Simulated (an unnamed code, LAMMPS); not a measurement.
# Force difference against the spacing of support functions in amorphous polythiophene with methane (capped chains of 6 units) at 500 K (125 atoms)

Density of this cell: 1.06 g/cm³. The cell holds 125 atoms: 57 C, 12 S and 56 H. Its edges and angles: a = 12.078 Å, b = 12.078 Å, c = 12.078 Å, α = 90.0°, β = 90.0°, γ = 90.0°. 2 polythiophene chains of 6 units with methyl end groups, 5 methane placed at random, at 1.06 g/cm³; overlaps pushed apart, then 20 ps at 800 K with MMFF94 bonds, angles, torsions, charges and radii (Halgren, J. Comput. Chem. 17, 490 (1996)) in harmonic and 12-6 forms. Snapshot after 30 ps at 500 K and fixed volume.

Calculated with the unnamed code: Kohn-Sham DFT, PBE+D4, PAW (set soft_2), localised support functions (medium), with the spacing typed; the reference is Kohn-Sham DFT, PBE+D4, PAW (set soft_2), plane waves, cutoff 750 eV, Γ point, gaussian smearing of 0.05 eV, with an r.m.s. force component of 1.19 eV/Å.

```
spacing (Å)  r.m.s. force difference (meV/Å)  time
      0.183                            0.388  55 s
      0.206                            0.434  40 s
      0.263                                ?     ?
      0.297                            3.723  29 s
      0.343                            66.81  22 s
      0.411                            696.2  21 s
```

Task: Fit a power law of the spacing to the rows given and interpolate to the withheld row.

Worked fit:

A power law y = A x^b is a line in u = ln x and v = ln y.

| u = ln x | v = ln y |
| --- | --- |
| -1.69827 | -0.946750 |
| -1.57988 | -0.834711 |
| -1.21402 | 1.31453 |
| -1.07002 | 4.20185 |
| -0.889162 | 6.54569 |

With n = 5: mean u = -1.29027, mean v = 2.05612, Σ(u − ū)² = 0.46555, Σ(u − ū)(v − v̄) = 4.2792. Slope b = 4.2792 / 0.46555 = 9.1918; intercept a = v̄ − b ū = 13.916.

At the withheld row u = -1.336, v = a + b u = 1.639, and y = exp(v).

Prediction at 0.263: 5.152 meV/Å. The run gave 3.596 meV/Å, so the fit is high by 1.6 meV/Å (43 % of the value).

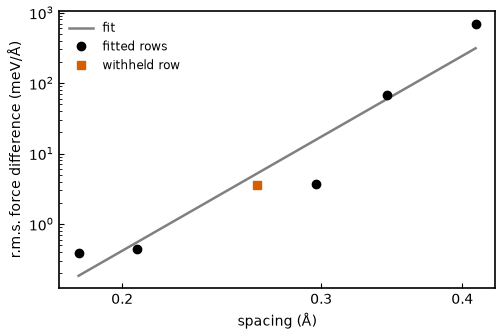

The fit, the rows that it rests on and the withheld row.

The fitted exponent is 9.2. Between neighbouring rows, the withheld one included, the exponents are 0.95, 8.7, 0.29, 20 and 13, so one power law doesn't hold over the range: the values level off at a floor. Among the rows given, the largest relative miss of the fit is at 0.297, by 12 meV/Å (323 %).

Limits: The difference holds the reference's own basis error, which sets a floor under it.

Wall times in the study that this comes from, which may hold more runs than are used here (unnamed code, H56C57S12, 125 atoms, k-mesh 1×1×1), all on 8 threads of Intel Xeon Platinum 8259CL at 2.50GHz (Skylake/Cascade Lake), shared host:

| run | level | cutoff | runs | wall time |
| --- | --- | --- | --- | --- |
| SCF | PBE+D4 | 750 eV | 1 | 12 s |
| SCF (altered settings) | PBE+D4, medium-accuracy support functions | 420 eV | 3 | 21 to 29 s each |
| SCF | PBE+D4, medium-accuracy support functions | 420 eV | 3 | 27 to 55 s each |

[Logs are printed without paths, hosts, clocks, repeated set-up lines and the standing remarks that a program may print on its own settings, such as how far it seeks lower states.]

[Hosts, paths, dates, database ids (printed as entryN), source tags and the programs' standing remarks are cut or masked in the printed files.]

[The MMFF94 radii named for the starting cell were scaled by 0.96; in molecules described by MMFF94, hydrogen bound to N, O or S took a small fixed 12-6 site in their place.]
